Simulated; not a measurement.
# AlH₃ (singlet): inputs that go wrong

2 inputs are run for AlH₃ (singlet) as typed; the log has to tell whether the result can be used and what must change.

Computed with an electronic-structure code, Gaussian basis. Level: the settings change from run to run.

### 1 The geometry

The geometry is a PBE0/def2-TZVP stationary point (not a proven minimum) of the parent state, kept for this charge and spin.

4 atoms, charge 0, spin multiplicity 1.

Atoms are counted from 1 here; the program's logs count them from 0.

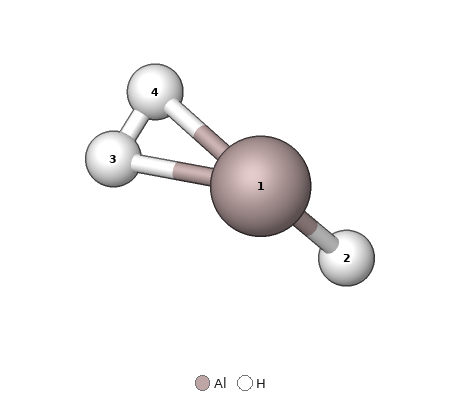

The structure; aluminium light grey, hydrogen white; atoms are numbered from 1 in the order of the file.

### 2 Attempt 1

File in.yaml:

```yaml
crystal:
  periodic: [false, false, false]
  atoms:
    - {symbol: Al, position_ang: [0.000000, 0.074413, -0.095633]}
    - {symbol: H, position_ang: [0.000000, -1.372409, -0.753982]}
    - {symbol: H, position_ang: [0.420650, -0.309773, 1.656991]}
    - {symbol: H, position_ang: [-0.420650, -0.309773, 1.656991]}
basis:
  gaussian: {orbitals: 6-31G}
correlation: {method: sc_nevpt2, electrons: outside_noble_gas, active_space: {window: {electrons: 2, orbitals: 2}, states: [{multiplicity: 1, irrep: 12, weights: [1]}]}}
accuracy: high
```

The run is started by

```console
dft run in.yaml --threads 1 --pin off --events-out ev --progress --plain --max-ram 2393MiB
```

Log:

```text
Functional definition: HF
  name "HF"
  cite "Fock, Z. Phys. 61, 126 (1930) doi:10.1007/BF01340294"
  parent pbe
  exchange = exact_x
  correlation = 0
the irreps are read with x along [-0.000, 1.000, 0.000], y along [0.000, 0.000, -1.000] and z along [-1.000, -0.000, -0.000] of the geometry given
417 factors; integrals over basis functions are off by at most 4.2e-9 eV
mean field evaluation 1: about -6624.9719 eV, gradient 9.6e0 eV
mean field evaluation 2: about -6624.9731 eV, gradient 9.5e0 eV
mean field evaluation 4: about -6625.4838 eV, gradient 3.2e-1 eV
mean field evaluation 8: about -6625.4843 eV, gradient 4.5e-4 eV
mean field -6625.48433513 eV, -243.4820584015 hartree, gradient 4.9e-8 eV, S^2 0.000000; 0 other end points of the search recorded, 0 dependent functions left out; unrestricted orbitals would lower it
reference -6625.48433513 eV, -243.4820584015 hartree; 8, 8 occupied and 11, 11 virtual orbitals, 417 factors
Error: the irrep 12 is not accepted for these orbitals, which take A', A'', or 1 to 2
```

Run time: 0.12 s. Hardware: 1 thread of Intel Xeon 6975P-C, shared host.

Diagnosis: The run stopped with an error. The symmetry label isn't in the molecule's group. To mend it, name an irrep that the log lists.

### 3 Attempt 2

File in.yaml:

```yaml
crystal:
  periodic: [false, false, false]
  atoms:
    - {symbol: Al, position_ang: [0.000000, 0.074413, -0.095633]}
    - {symbol: H, position_ang: [0.000000, -1.372409, -0.753982]}
    - {symbol: H, position_ang: [0.420650, -0.309773, 1.656991]}
    - {symbol: H, position_ang: [-0.420650, -0.309773, 1.656991]}
basis:
  gaussian: {orbitals: aug-cc-pVDZ}
correlation: {method: fic_mrcisd_q, electrons: outside_noble_gas, active_space: {window: {electrons: 3, orbitals: 2}}}
scf: {omitted_lower_state_checks: [cluster_reference]}
```

Launched as before.

Log:

```text
Functional definition: HF
  name "HF"
  cite "Fock, Z. Phys. 61, 126 (1930) doi:10.1007/BF01340294"
  parent pbe
  exchange = exact_x
  correlation = 0
these checks for a lower state are left out or cut short: cluster_reference
524 factors; integrals over basis functions are off by at most 5.0e-4 eV
mean field evaluation 1: about -6626.1349 eV, gradient 9.7e0 eV
mean field evaluation 2: about -6626.1343 eV, gradient 9.7e0 eV
mean field evaluation 4: about -6626.7524 eV, gradient 6.1e-1 eV
mean field evaluation 8: about -6626.7587 eV, gradient 9.0e-4 eV
mean field -6626.75867550 eV, -243.5288895463 hartree, gradient 9.4e-7 eV, S^2 0.000000; 0 other end points of the search recorded, 0 dependent functions left out; unrestricted orbitals would lower it
reference -6626.75867550 eV, -243.5288895463 hartree; 8, 8 occupied and 46, 46 virtual orbitals, 524 factors
Error: 3 electrons in 2 orbitals form no window around the highest filled level of the reference
```

Wall time 0.18 s (1 thread of Intel Xeon 6975P-C, shared host).

Diagnosis: The run stopped with an error. The active window can't be built from these electrons and orbitals. To mend it, choose counts that fit the spin, the electrons and the basis.

### 4 How the runs ended

| attempt | level | ended | cause | time |
| --- | --- | --- | --- | --- |
| 1 | NEVPT2(2,2)/6-31G | stopped by an error | the symmetry label isn't in the molecule's group | 0.12 s |
| 2 | MRCISD+Q(3,2)/aug-cc-pVDZ | stopped by an error | the active window can't be built from these electrons and orbitals | 0.18 s |

2 stopped by an error.
